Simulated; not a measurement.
# MoSe₂: electron bands, by element

Three layers of MoSe₂, with a = 3.288 Å in the plane. Computed with PBE (a plane-wave cutoff of 420 eV and 12 × 12 × 1 k-points). The size of the dots shows how much of each state lies on each element, as shares of the weight projected on atoms.

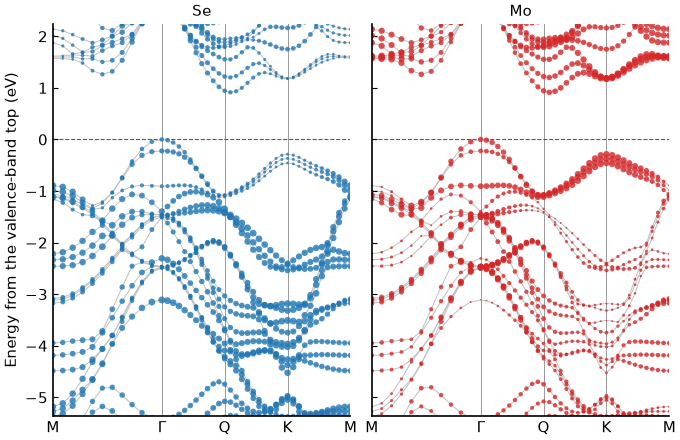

At the valence-band top, at Γ, 59 % of the weight lies on Mo and 41 % on Se. At the conduction-band bottom, between Q and K (about 9 % of the way from Q), 61 % of the weight lies on Mo and 39 % on Se. On the lines shown, the highest filled state is at Γ, the lowest empty one between Q and K (about 9 % of the way from Q). The gap between them is 0.91 eV and indirect; the smallest vertical gap is 1.46 eV, at K. Gaps from PBE tend to fall short of measured ones, often by a third or more. Spin–orbit coupling isn't included.

The run (SCF and bands, PBE+D3(BJ), MoSe2, 9 atoms, k-mesh 12×12×1, cutoff 420 eV) took 63 s on 4 threads of Intel Xeon at 2.50GHz (Skylake/Cascade Lake), shared host.
